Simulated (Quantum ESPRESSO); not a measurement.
# Bands by layer and vacuum level of the (001) face of hcp Ru (8-atom slab), part 3 of 3

How far below the vacuum do the levels of the (001) face of hcp Ru (8-atom slab) lie, and where along the normal do they sit?

From the literature, measured:
- Core-level shift, Ru 3d5/2 SCLS, clean surface, first layer S1 against bulk (positive = more strongly bound), fit strategy (i): -366 meV (high-resolution synchrotron XPS; clean single crystal in UHV, below 130 K; value depends slightly on fit strategy (-360 meV in strategy ii)). “Surface Core Level Shifts of Clean and Oxygen Covered Ru(0001)”, 2001, arxiv:cond-mat/0102350.
- Core-level shift, Ru 3d5/2 first-layer atom S1 relative to bulk, clean surface: -371 meV (high-resolution XPS; clean single-crystal surface). “O- and H- induced surface core level shifts on Ru(0001): Prevalence of the additivity rule”, 2008, arxiv:0810.2977.
- Relaxation, delta d1, first interlayer relaxation from earlier SXRD study: -2.4 % (surface x-ray diffraction; Ru(0001) crystal, earlier work; Literature value cited from an earlier study; possible hydrogen adsorption effect debated). Quoted in “Determining the structure of Ru(0001) from low-energy electron diffraction of a single terrace”, 2006, arxiv:cond-mat/0601475.

Quantum ESPRESSO 7.5; DFT, PBEsol, plane waves, ultrasoft GBRV pseudopotentials, scalar-relativistic.

So far, work function, upper face (eV): step 4 (planar potential and vacuum level) 5.12.

### 5. Bands by layer

The bands are solved at chosen points on the fixed potential, and their plane-wave coefficients give each state's share by layer.

bands.in

```
&control
  calculation = 'bands'
  prefix = 'pes'
  outdir = './tmp'
  pseudo_dir = './pp'
  verbosity = 'high'
/
&system
  ibrav = 0
  nat = 8
  ntyp = 1
  ecutwfc = 40.0
  ecutrho = 200.0
  occupations = 'smearing'
  nbnd = 72
  smearing = 'fd'
  degauss = 0.00367
/
&electrons
  conv_thr = 4.8e-08
  mixing_beta = 0.3
  electron_maxstep = 120
  mixing_mode = 'local-TF'
  diago_full_acc = .true.
/
ATOMIC_SPECIES
Ru 101.0700 ru_pbesol_v1.2.uspp.F.UPF
CELL_PARAMETERS angstrom
 2.706000040 0.000000000 0.000000000
 1.353000020 2.343463690 0.000000000
 0.000000000 0.000000000 28.983122190
ATOMIC_POSITIONS crystal
Ru 0.000000000 0.000000000 0.753665470
Ru 0.666666670 0.666666670 0.683239170
Ru 0.000000000 0.000000000 0.610205780
Ru 0.666666670 0.666666670 0.536925730
Ru 0.000000000 0.000000000 0.463074270
Ru 0.666666670 0.666666670 0.389794220
Ru 0.000000000 0.000000000 0.316760830
Ru 0.666666670 0.666666670 0.246334530
K_POINTS crystal
48
 -0.33333333 0.33333333 0.00000000 1
 -0.36666667 0.31666667 0.00000000 1
 -0.40000000 0.30000000 0.00000000 1
 -0.43333333 0.28333333 0.00000000 1
 -0.46666667 0.26666667 0.00000000 1
 0.50000000 0.25000000 0.00000000 1
 ! [... 40 more points ...]
 -0.36666667 0.26666667 0.00000000 1
 -0.35000000 0.30000000 0.00000000 1
```

Command:

```console
OMP_NUM_THREADS=1 mpirun -n 4 pw.x -nk 4 -in bands.in > bands.out
```

Log:

```text
[banner, memory and clock lines left out]
Program PWSCF v.7.5 starts

          URL

     Atomic positions and unit cell read from directory:
     ./tmp/pes.save/

     Message from routine setup:
     using ibrav=0 with symmetry is DISCOURAGED, use correct ibrav instead

     G-vector sticks info

     bravais-lattice index     =            0
     lattice parameter (alat)  =       5.1136  a.u.
     unit-cell volume          =    1240.3030 (a.u.)^3
     number of atoms/cell      =            8
     number of atomic types    =            1
     number of electrons       =       128.00
     number of Kohn-Sham states=           72
     kinetic-energy cutoff     =      40.0000  Ry
     charge density cutoff     =     200.0000  Ry
     Exchange-correlation= SLA  PW   PSX  PSC
                           (   1   4  10   8   0   0   0)

     celldm(1)=   5.113599  celldm(2)=   0.000000  celldm(3)=   0.000000
     celldm(4)=   0.000000  celldm(5)=   0.000000  celldm(6)=   0.000000

     crystal axes: (cart. coord. in units of alat)
               a(1) = (   1.000000   0.000000   0.000000 )
               a(2) = (   0.500000   0.866025   0.000000 )
               a(3) = (   0.000000   0.000000  10.710688 )

     reciprocal axes: (cart. coord. in units 2 pi/alat)
               b(1) = (  1.000000 -0.577351  0.000000 )
               b(2) = (  0.000000  1.154701  0.000000 )
               b(3) = (  0.000000  0.000000  0.093365 )

     PseudoPot. # 1 for Ru read from file:
     ./pp/ru_pbesol_v1.2.uspp.F.UPF
     Pseudo is Ultrasoft + core correction, Zval = 16.0
     Generated by new atomic code, or converted to UPF format
     Using radial grid of  967 points,  6 beta functions with:
                l(1) =   0
                l(2) =   0
                l(3) =   1
                l(4) =   1
                l(5) =   2
                l(6) =   2
     Q(r) pseudized with  8 coefficients,  rinner =    1.300   1.300   1.300
                                                       1.300   1.300

     atomic species   valence    mass     pseudopotential
     Ru               16.00   101.07000     Ru( 1.00)

     12 Sym. Ops., with inversion, found ( 6 have fractional translation)

                                    s                        frac. trans.

      isym =  1     identity

 cryst.   s( 1) = (     1          0          0      )
                  (     0          1          0      )
                  (     0          0          1      )

 cart.    s( 1) = (  1.0000000  0.0000000  0.0000000 )
                  (  0.0000000  1.0000000  0.0000000 )
                  (  0.0000000  0.0000000  1.0000000 )

      isym =  2     180 deg rotation - cart. axis [1,0,0]

 cryst.   s( 2) = (     1          0          0      )    f =(  0.3333333 )
                  (     1         -1          0      )       (  0.3333333 )
                  (     0          0         -1      )       (  0.0000000 )

 cart.    s( 2) = (  1.0000000  0.0000000  0.0000000 )    f =(  0.5000000 )
                  (  0.0000000 -1.0000000  0.0000000 )       (  0.2886750 )
                  (  0.0000000  0.0000000 -1.0000000 )       (  0.0000000 )

      isym =  3     120 deg rotation - cryst. axis [0,0,1]

 cryst.   s( 3) = (    -1          1          0      )
                  (    -1          0          0      )
                  (     0          0          1      )

 cart.    s( 3) = ( -0.5000000 -0.8660258  0.0000000 )
                  (  0.8660250 -0.5000000  0.0000000 )
                  (  0.0000000  0.0000000  1.0000000 )

      isym =  4     120 deg rotation - cryst. axis [0,0,-1]

 cryst.   s( 4) = (     0         -1          0      )
                  (     1         -1          0      )
                  (     0          0          1      )

 cart.    s( 4) = ( -0.5000000  0.8660258  0.0000000 )
[...]
isym =  5     180 deg rotation - cryst. axis [0,1,0]

 cryst.   s( 5) = (     0         -1          0      )    f =(  0.3333333 )
                  (    -1          0          0      )       (  0.3333333 )
                  (     0          0         -1      )       (  0.0000000 )

 cart.    s( 5) = ( -0.5000000 -0.8660258  0.0000000 )    f =(  0.5000000 )
                  ( -0.8660250  0.5000000  0.0000000 )       (  0.2886750 )
                  (  0.0000000  0.0000000 -1.0000000 )       (  0.0000000 )

      isym =  6     180 deg rotation - cryst. axis [1,1,0]

 cryst.   s( 6) = (    -1          1          0      )    f =(  0.3333333 )
                  (     0          1          0      )       (  0.3333333 )
                  (     0          0         -1      )       (  0.0000000 )

 cart.    s( 6) = ( -0.5000000  0.8660258  0.0000000 )    f =(  0.5000000 )
[...]
isym =  7     inversion

 cryst.   s( 7) = (    -1          0          0      )    f =(  0.3333333 )
[...]
cart.    s( 7) = ( -1.0000000  0.0000000  0.0000000 )    f =(  0.5000000 )
[...]
isym =  8     inv. 180 deg rotation - cart. axis [1,0,0]

 cryst.   s( 8) = (    -1          0          0      )
[...]
cart.    s( 8) = ( -1.0000000  0.0000000  0.0000000 )
[...]
isym =  9     inv. 120 deg rotation - cryst. axis [0,0,1]

 cryst.   s( 9) = (     1         -1          0      )    f =(  0.3333333 )
[...]
Dynamical RAM for     wfc (w. buffer):       5.82 MB

     Dynamical RAM for           str. fact:       0.91 MB

     Dynamical RAM for           local pot:       0.00 MB

     Dynamical RAM for          nlocal pot:      11.64 MB

     Dynamical RAM for                qrad:       1.14 MB

     Dynamical RAM for          rho,v,vnew:       6.01 MB

     Dynamical RAM for           G-vectors:       3.72 MB

     Dynamical RAM for          h,s,v(r/c):       0.95 MB

     Dynamical RAM for          <psi|beta>:       0.16 MB

     Dynamical RAM for                 psi:      11.64 MB

     Dynamical RAM for                hpsi:      11.64 MB

     Dynamical RAM for                spsi:      11.64 MB

     Dynamical RAM for      wfcinit/wfcrot:      11.76 MB

     Dynamical RAM for           addusdens:      44.58 MB

     The potential is recalculated from file :
     ./tmp/pes.save/charge-density

     negative rho (up, down):  6.062E-01 0.000E+00
     Starting wfcs are  104 randomized atomic wfcs

     Band Structure Calculation
     Davidson diagonalization with overlap

     Computing kpt #:     1  of    12 on this pool

     Computing kpt #:     2  of    12 on this pool

     Computing kpt #:     3  of    12 on this pool

     Computing kpt #:     4  of    12 on this pool

     Computing kpt #:     5  of    12 on this pool

     Computing kpt #:     6  of    12 on this pool

     Computing kpt #:     7  of    12 on this pool

     Computing kpt #:     8  of    12 on this pool

     Computing kpt #:     9  of    12 on this pool

     Computing kpt #:    10  of    12 on this pool

     Computing kpt #:    11  of    12 on this pool

     Computing kpt #:    12  of    12 on this pool

     ethr =  3.75E-11,  avg # of iterations = 40.0

     End of band structure calculation

          k =-0.3333 0.5774 0.0000 (  5295 PWs)   bands (ev):

   -61.1539 -61.1539 -60.9566 -60.9566 -60.9374 -60.9374 -60.6980 -60.6980
   -31.5349 -31.5349 -31.4702 -31.4702 -31.4532 -31.4503 -31.3206 -31.3206
   -31.2987 -31.2051 -31.1548 -31.1548 -31.0923 -31.0054 -30.9242 -30.9242
   -30.8783 -30.8780 -30.7993 -30.7993 -30.7381 -30.7381 -30.6556 -30.6556
     6.2760   6.4903   7.0170   7.1575   7.1575   7.2356   7.2356   7.4396
     7.4396   7.5377   7.8390   7.8390   7.8594   7.9965   8.0971   9.0101
     9.0101   9.1157   9.1157   9.2210   9.2210   9.6885   9.6963   9.7300
     9.7300  10.6760  10.6969  10.8121  11.0155  11.7027  12.5485  12.6046
    12.6046  13.0092  13.0092  13.1014  13.1014  13.1544  13.1544  13.1966

          k =-0.3667 0.5774 0.0000 (  5283 PWs)   bands (ev):

   -61.1544 -61.1544 -60.9577 -60.9575 -60.9404 -60.9342 -60.6984 -60.6984
[...]
k =-0.4000 0.5774 0.0000 (  5281 PWs)   bands (ev):

[...]
k =-0.4333 0.5774 0.0000 (  5301 PWs)   bands (ev):

[...]
k =-0.4667 0.5774 0.0000 (  5301 PWs)   bands (ev):

[...]
k = 0.5000 0.0000 0.0000 (  5311 PWs)   bands (ev):

[...]
k = 0.4667-0.0000 0.0000 (  5317 PWs)   bands (ev):

[...]
k = 0.4333 0.0000 0.0000 (  5317 PWs)   bands (ev):

[...]
k = 0.4000 0.0000 0.0000 (  5309 PWs)   bands (ev):

[...]
k = 0.3667-0.0000 0.0000 (  5303 PWs)   bands (ev):

[...]
k = 0.3333 0.0000 0.0000 (  5293 PWs)   bands (ev):

[...]
k = 0.3000-0.0000 0.0000 (  5291 PWs)   bands (ev):

[...]
k = 0.2667-0.0000 0.0000 (  5273 PWs)   bands (ev):

[...]
k = 0.2333 0.0000 0.0000 (  5275 PWs)   bands (ev):

[...]
k = 0.2000 0.0000 0.0000 (  5255 PWs)   bands (ev):

[...]
k = 0.1667-0.0000 0.0000 (  5241 PWs)   bands (ev):

[...]
k = 0.1333 0.0000 0.0000 (  5223 PWs)   bands (ev):

[...]
k = 0.1000 0.0000 0.0000 (  5253 PWs)   bands (ev):

[...]
k = 0.0667-0.0000 0.0000 (  5269 PWs)   bands (ev):

[...]
k = 0.0333 0.0000 0.0000 (  5269 PWs)   bands (ev):

[...]
k = 0.0000 0.0000 0.0000 (  5271 PWs)   bands (ev):

[...]
k = 0.0278-0.0160 0.0000 (  5265 PWs)   bands (ev):

[...]
k = 0.0556-0.0321 0.0000 (  5265 PWs)   bands (ev):

[...]
k = 0.0833-0.0481 0.0000 (  5253 PWs)   bands (ev):

[...]
k = 0.1111-0.0642 0.0000 (  5227 PWs)   bands (ev):

[...]
k = 0.3889-0.2245 0.0000 (  5327 PWs)   bands (ev):

[...]
k = 0.4167-0.2406 0.0000 (  5319 PWs)   bands (ev):

[...]
k = 0.4444-0.2566 0.0000 (  5321 PWs)   bands (ev):

[...]
k = 0.4722-0.2726 0.0000 (  5334 PWs)   bands (ev):

[...]
k = 0.5000-0.2887 0.0000 (  5334 PWs)   bands (ev):

[...]
k =-0.4833 0.3175 0.0000 (  5316 PWs)   bands (ev):

[...]
k =-0.4667 0.3464 0.0000 (  5312 PWs)   bands (ev):

[...]
k =-0.4500 0.3753 0.0000 (  5310 PWs)   bands (ev):

[...]
k =-0.4333 0.4041 0.0000 (  5320 PWs)   bands (ev):

[...]
k =-0.4167 0.4330 0.0000 (  5303 PWs)   bands (ev):

[...]
k =-0.4000 0.4619 0.0000 (  5313 PWs)   bands (ev):

[...]
k =-0.3833 0.4907 0.0000 (  5309 PWs)   bands (ev):

[...]
k =-0.3667 0.5196 0.0000 (  5289 PWs)   bands (ev):

[...]
k =-0.3500 0.5485 0.0000 (  5271 PWs)   bands (ev):

[...]
6.2776   6.4708   6.8820   7.0643   7.1722   7.2578   7.3291   7.4003
     7.4190   7.6014   7.7136   7.7577   7.9448   8.0413   8.1193   8.9667
     9.0326   9.1436   9.1600   9.1658   9.1747   9.6403   9.6405   9.8672
     9.8691  10.6823  10.6891  10.7882  11.0217  11.7079  12.5316  12.6035
    12.6263  12.8940  13.0064  13.1337  13.1610  13.2009  13.2254  13.2364

     XML data file, pseudopotentials, collected wavefunctions

                                        0.00s GPU  (     400 calls)
```

Run time: 60 s. Hardware: 4 MPI ranks of Intel Xeon 6975P-C (Granite Rapids), shared host; 4 min of CPU time.

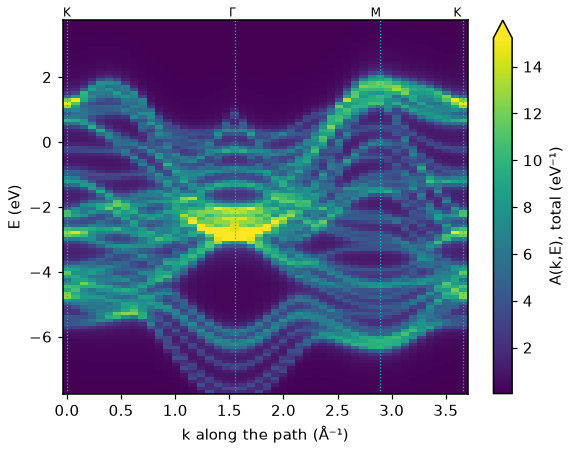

A(k,E), total over k along the path and E. Zero: Fermi level.

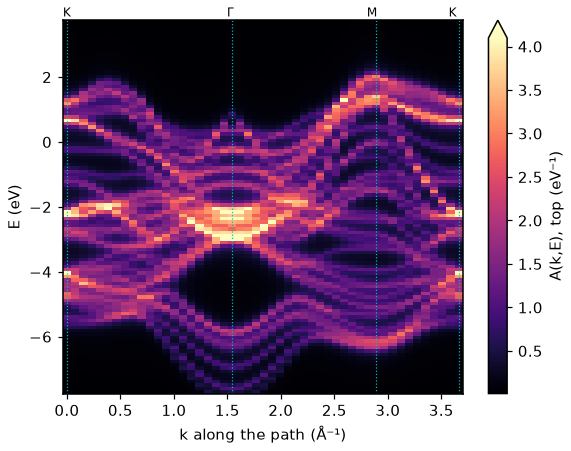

A(k,E), top over k along the path and E. Zero: Fermi level.

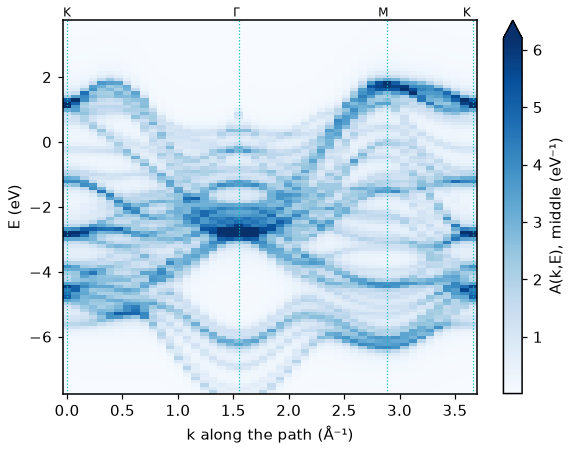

A(k,E), middle over k along the path and E. Zero: Fermi level.

Peaks of A(k,E) at the labelled points: for each region the eleven nearest the zero at most, each over 6 % of that point's highest, and the highest may be left out; weight and spread sum the levels within three half widths or 0.3 eV, so near peaks share levels. Peaks of the spectral function, the first 40 of 97 rows:

```
point  weight on  E (eV)  A (1/eV)  weight near the peak  rms spread of levels (eV)
    K      total   -5.44     4.348                     2                      0.107
    K      total   -4.72     13.48                     7                      0.143
    K      total   -4.48        11                     7                      0.143
    K      total   -4.08     12.03                     5                      0.104
    K      total    -2.8     13.02                     6                      0.086
    K      total   -2.22     12.99                     4                      0.019
    K      total   -1.22     8.239                     3                       0.06
    K      total   -0.92      4.72                     2                      0.102
    K      total   -0.22      3.67                     1                          0
    K      total    0.68      9.88                     3                      0.026
    K      total     1.2     17.11                     7                      0.067
    K        top   -4.72     2.987                 1.339                      0.124
    K        top    -4.4     1.911                 0.976                      0.135
    K        top   -4.08     4.543                   1.5                      0.054
    K        top    -2.9     1.923                 0.976                      0.101
    K        top    -2.7     2.221                 0.976                      0.101
    K        top    -2.2     6.067                 1.939                      0.019
    K        top   -1.22     1.397                 0.454                      0.057
    K        top   -0.92     1.159                 0.401                      0.093
    K        top   -0.22     1.078                 0.298                          0
    K        top    0.68     4.146                 1.322                      0.024
    K        top    1.22     3.394                  1.19                      0.053
    K     middle   -5.64     1.857                  0.69                      0.096
    K     middle   -4.74     5.272                 3.269                      0.156
    K     middle   -4.48     5.905                 3.209                      0.142
    K     middle   -3.84     3.922                 1.486                      0.084
    K     middle   -2.82     7.387                 3.059                       0.07
    K     middle   -1.22     4.014                 1.537                      0.061
    K     middle   -0.22     1.245                 0.339                          0
    K     middle    0.64     1.167                 0.231                      0.009
    K     middle    1.18     7.979                 3.439                      0.069
    Γ      total    -6.2     7.831                     3                      0.076
    Γ      total   -5.86     6.486                     2                      0.033
    Γ      total   -2.82     22.02                    12                      0.141
    Γ      total   -2.56     14.34                    12                      0.195
    Γ      total   -2.36     14.35                     9                      0.172
    Γ      total   -2.12     14.89                     8                      0.145
    Γ      total   -1.28     9.608                     3                      0.033
    Γ      total   -0.84     7.412                     2                          0
    Γ      total   -0.22     9.023                     3                      0.038
```

States with weight above 0.08 nearest the zero at K of the zone, within the window kept, -8.0 to 2.0 eV (levels that the program groups as degenerate share a row):

```csv
E (eV),"weight, total","weight, top","weight, middle"
-1.24,1.00,0.19,0.56
-1.22,1.00,0.15,0.43
-1.11,1.00,0.12,0.54
-0.91,1.00,0.28,0.32
-0.22,1.00,0.30,0.34
0.63,1.00,0.33,0.23
0.68,2.00,0.99,0.01
1.09,2.00,0.14,1.27
1.18,2.00,0.24,1.09
1.23,2.00,0.64,0.57
```

States with weight above 0.08 nearest the zero at Γ of the zone, within the window kept, -8.0 to 2.0 eV (levels that the program groups as degenerate share a row):

```csv
E (eV),"weight, total","weight, top","weight, middle"
-2.14,1.00,0.39,0.17
-2.12,2.00,0.69,0.24
-2.00,2.00,0.30,0.92
-1.32,1.00,0.29,0.30
-1.25,2.00,0.33,1.02
-0.84,2.00,0.61,0.47
-0.25,2.00,0.58,0.69
-0.17,1.00,0.27,0.42
0.34,2.00,0.47,0.76
0.85,1.00,0.21,0.38
```

States with weight above 0.08 nearest the zero at M of the zone, within the window kept, -8.0 to 2.0 eV (levels that the program groups as degenerate share a row):

```csv
E (eV),"weight, total","weight, top","weight, middle"
-1.19,1.00,0.23,0.36
-0.98,1.00,0.33,0.29
-0.46,1.00,0.21,0.37
-0.04,1.00,0.28,0.34
0.00,1.00,0.27,0.37
0.45,1.00,0.30,0.36
1.16,1.00,0.27,0.32
1.20,1.00,0.26,0.35
1.25,1.00,0.27,0.36
1.39,2.00,0.90,0.09
```

### 6. Results

| Item | Value |
| --- | --- |
| work function | 5.12 eV |

What this shows: The Fermi level of the (001) face of hcp Ru (8-atom slab) lies 5.12 eV below the vacuum. Only the strongest levels a point were stored, too few to count surface states. No difference from the measured values is worked out, since they weren't matched one to one with these outputs. Small or evenly spaced maxima in the DOS and spectra can be ripples of the k-mesh or the slab's few quantum-well levels.

[Logs are printed without paths, hosts, clocks, repeated set-up lines and the standing remarks that a program may print on its own settings, such as how far it seeks lower states.]

[Hosts, paths, dates, database ids (printed as entryN), source tags and the programs' standing remarks are cut or masked in the printed files.]

[Maps of the electrostatic potential energy from the unnamed code leave out the sawtooth potential of an applied field or a dipole correction, so their vacuum need not be flat; work functions include it.]
